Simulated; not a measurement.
# TiSi2: a test of stability by relaxation

The task, for TiSi2: disturb the structure and relax it again.

Program: an electronic-structure code. Level of theory: DFT PBEsol, scalar-relativistic, plane waves, PAW. These are calculated values, not measurements.

1 further run of the same task is left out (set aside as unsound or not needed).

### Step 1. The starting structure

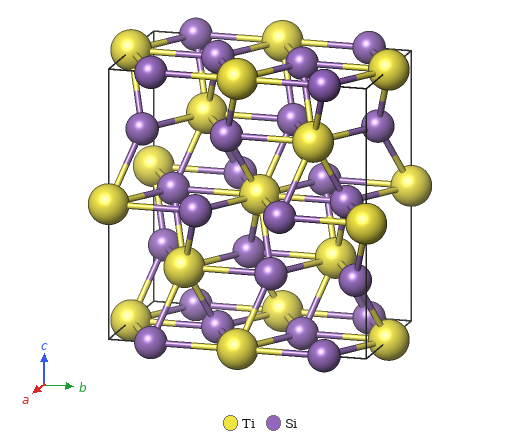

The starting structure, seen slightly off an axis (titanium yellow, silicon purple). The cell drawn here is the conventional one.

As a file:

```cif
data_structure
_symmetry_space_group_name_H-M 'Fddd:1'
_symmetry_Int_Tables_number 70
_cell_length_a 4.7618
_cell_length_b 8.1821
_cell_length_c 8.4961
_cell_angle_alpha 90.000
_cell_angle_beta 90.000
_cell_angle_gamma 90.000
_cell_volume 331.02
loop_
_atom_site_label
_atom_site_type_symbol
_atom_site_symmetry_multiplicity
_atom_site_Wyckoff_symbol
_atom_site_fract_x
_atom_site_fract_y
_atom_site_fract_z
_atom_site_occupancy
Ti1 Ti 8 b 0.75000 0.25000 0.25000 1
Si1 Si 16 f 0.75000 0.58617 0.25000 1
```

This cell was relaxed beforehand with the same method: volume 13.79 Å³/atom, gap on the mesh none (metal).

### Step 2. Zero of the scan

Input file input.yaml:

```yaml
crystal:
  lattice:
    - [0.0, 4.0910612953, 4.2480470636]
    - [2.3808780418, 0.0, 4.2480470636]
    - [2.3808780418, 4.0910612953, 0.0]
  atoms:
    - { symbol: Ti, position: [0.75, 0.75, 0.75] }
    - { symbol: Ti, position: [0.5, 0.5, 0.5] }
    - { symbol: Si, position: [0.0861670624, 0.4138329376, 0.0861670624] }
    - { symbol: Si, position: [0.4138329376, 0.0861670624, 0.4138329376] }
    - { symbol: Si, position: [0.1638329376, 0.8361670624, 0.1638329376] }
    - { symbol: Si, position: [0.8361670624, 0.1638329376, 0.8361670624] }
basis:
  ecutwfc: 420
kpoints:
  mp_grid: { grid: [10, 10, 10] }
hamiltonian:
  xc: pbesol
scf:
  occupations: { method: gaussian, width: 0.15 }
output:
  forces: true
  stress: true
  eigenvalues: true
```

On the command line:

```
> dft run input.yaml --threads 2 --pin off --max-ram 5120MiB --backend cpu --events-out ev --progress --plain --runs-dir out
```

The program printed (excerpt; [...] marks lines left out):

```text
Warning: RAYON_NUM_THREADS=2 ignored (pool sized by the plan → 2); use --threads N
[...]
Pseudopotentials: kind: paw
Pseudopotential: Ti, paw, valence charge 12, recommended cutoff 420 eV (normal), Ti.paw
Pseudopotential: Si, paw, valence charge 4, recommended cutoff 420 eV (normal), Si.paw
Functional definition: PBEsol
[...]
Crystal: 6 atoms, lattice volume = 82.755 Å³
Basis set: ecut = 420 eV, 1601 PW (Γ), exchange–correlation on 80×72×64 points (8 copies of the dense FFT grid, shifted against one another)
Bands: 26, of which v1, the nominal top of the filled ones, is band 20 counted from 1 (19 counted from 0)
Symmetry: 8 space group operations
Space group: Fddd (ITA 70), of the structure as read, at distance tolerance 4.4e-5 Å
[...]
SCF converged after 6 iterations
Free energy (F): -7437.802857 eV
[...]
E sigma→0 (E₀):  -7437.790741 eV
Entropy (-TS):   -0.024232 eV (-4.039 meV/atom)
Fermi energy:    12.748304 eV
[...]
--- Forces (eV/Å), atoms counted from 1 ---
  atom   1  Ti    -0.00000000     0.00000000    -0.00000000
  atom   2  Ti     0.00000000     0.00000000     0.00000000
  atom   3  Si     0.00000000     0.00302891    -0.00000000
  atom   4  Si    -0.00000000    -0.00302891    -0.00000000
  atom   5  Si    -0.00000000    -0.00302891     0.00000000
  atom   6  Si     0.00000000     0.00302891     0.00000000
[...]
--- Stress (GPa, compression-positive) ---
       -0.003835       0.000000      -0.000000
        0.000000      -0.025928       0.000000
       -0.000000       0.000000       0.055464
  P = ⅓ Tr σ = 0.0086 GPa (0.086 kbar)
--- Band table (eV; the first three rows and the last of 171) ---
[... band rows left out ...]
[...]
```

Run time: 5.2 s. Hardware: 2 threads of Intel Xeon 6975P-C (Granite Rapids), shared host; peak memory 0.61 GiB.

The reference gives a free energy of -7437.8029 eV, pressure 0.01 GPa, largest force 0.003 eV/Å and gap on the mesh none (metal).

### Step 3. Changing settings: hubbard.sites [{species: Ti, l: d, u_eff: 6.0}], hubbard.double_counting fll, chi_scale 0.0

Changes to input.yaml since step 2:

```diff
@@ -18,7 +18,9 @@
   xc: pbesol
+  hubbard: { sites: [{ species: Ti, l: d, u_eff: 6.0 }], double_counting: fll }
 scf:
   occupations: { method: gaussian, width: 0.15 }
+  initial_density: { chi_scale: 0.0 }
 output:
   forces: true
+  eigenvalues: true
   stress: true
-  eigenvalues: true
```

On the command line:

```
> dft run input.yaml --threads 2 --pin off --max-ram 5120MiB --backend cpu --events-out ev --progress --plain --runs-dir out
```

The program printed (excerpt; [...] marks lines left out):

```text
Warning: RAYON_NUM_THREADS=2 ignored (pool sized by the plan → 2); use --threads N
Ti: projections on atomic orbitals take those of the free atom [Ne] 3s2 3p6 3d2 4s2, of charge +0.00 (hamiltonian.pseudopotentials.projection_atoms); the dataset's partial waves leave at most 4.1e-7 of an orbital's norm unspanned inside its sphere
[...]
  atom   4  Si    -0.00000000    -0.17906642    -0.00000000
  atom   5  Si    -0.00000000    -0.17906642     0.00000000
  atom   6  Si     0.00000000     0.17906642     0.00000000
[...]
--- Stress (GPa, compression-positive) ---
        5.774343       0.000000      -0.000000
        0.000000       7.485056       0.000000
       -0.000000       0.000000       3.285030
  P = ⅓ Tr σ = 5.5148 GPa (55.148 kbar)
--- Band table (eV; the first three rows and the last of 171) ---
[... band rows left out ...]
[...]
Occupation matrices written to <dir>
```

Run time: 11 s. Hardware: 2 threads of Intel Xeon 6975P-C (Granite Rapids), shared host; peak memory 0.93 GiB.

| run | ending | energy change | pressure (GPa) | gap (eV) | force (eV/Å) | cycles | time |
| --- | --- | --- | --- | --- | --- | --- | --- |
| step 2 | converged | 0 | 0.0 | 0.00 | 0.00 | 6 | 5.2 s |
| variant | converged | +2.14 eV/atom (Hubbard term changed: no physical gain or loss) | 5.5 | 0.00 | 0.18 | 10 | 11 s |

Changing the Hubbard U, double counting of the Hubbard term and start moves the energy by +2.14 eV/atom, and the pressure goes from 0.0 to 5.5 GPa and the largest force goes from 0.00 to 0.18 eV/Å. The U term adds an energy of its own, so the shift says nothing about which run is better. Cost: 10 SCF cycles against 6, 11 s against 5.2 s.

### Step 4. The disturbance

All atoms moved at random, sigma 0.02 Å a component. Displacements in the unstrained cell, with the mean shift removed:

| atom | ux (Å) | uy (Å) | uz (Å) |
| --- | --- | --- | --- |
| Ti1 | -0.010 | -0.012 | 0.015 |
| Ti2 | -0.021 | 0.007 | -0.009 |
| Si3 | -0.023 | -0.013 | 0.025 |
| Si4 | 0.010 | 0.037 | -0.006 |
| Si5 | 0.043 | -0.029 | 0.007 |
| Si6 | 0.000 | 0.010 | -0.033 |

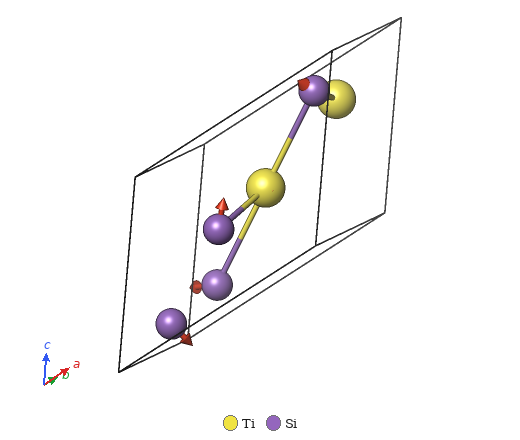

The displacements as arrows, enlarged. Each atom of the cell is drawn once.

### Step 5. Single point of the disturbed structure

Input file input.yaml:

```yaml
crystal:
  lattice:
    - [0.0, 4.0910612953, 4.2480470636]
    - [2.3808780418, 0.0, 4.2480470636]
    - [2.3808780418, 4.0910612953, 0.0]
  atoms:
    - { symbol: Ti, position: [0.7524092696, 0.7512135372, 0.7447120342] }
    - { symbol: Ti, position: [0.5042171249, 0.4937652846, 0.4975548069] }
    - { symbol: Si, position: [0.0922457464, 0.4136113726, 0.0768593732] }
    - { symbol: Si, position: [0.415572894, 0.0831270356, 0.4210490339] }
    - { symbol: Si, position: [0.1520765748, 0.849487076, 0.1685208808] }
    - { symbol: Si, position: [0.8334783903, 0.1587956941, 0.841303871] }
basis:
  ecutwfc: 420
kpoints:
  mp_grid: { grid: [10, 10, 10] }
hamiltonian:
  xc: pbesol
scf:
  occupations: { method: gaussian, width: 0.15 }
output:
  forces: true
  stress: true
  eigenvalues: true
```

On the command line:

```
> dft run input.yaml --threads 2 --pin off --max-ram 5120MiB --backend cpu --events-out ev --progress --plain --runs-dir out
```

The program printed (excerpt; [...] marks lines left out):

```text
Warning: RAYON_NUM_THREADS=2 ignored (pool sized by the plan → 2); use --threads N
[...]
[... 4 set-up lines as earlier in the session ...]
[...]
Crystal: 6 atoms, lattice volume = 82.755 Å³
[...]
  atom   3  Si     0.27602632     0.16935568    -0.20376026
  atom   4  Si    -0.14295673    -0.34421582    -0.20352716
  atom   5  Si    -0.45759494     0.27953047     0.18472647
  atom   6  Si     0.09680356    -0.15405058     0.37470260
[...]
--- Stress (GPa, compression-positive) ---
        0.244231       0.457283      -0.014733
        0.457283       0.183789      -0.115309
       -0.014733      -0.115309       0.225517
  P = ⅓ Tr σ = 0.2178 GPa (2.178 kbar)
--- Band table (eV; the first three rows and the last of 504) ---
[... band rows left out ...]
[...]
```

It took 23 s on 2 threads of Intel Xeon 6975P-C (Granite Rapids), shared host; peak memory 1.1 GiB.

(Part 1 of 4 ends here.)
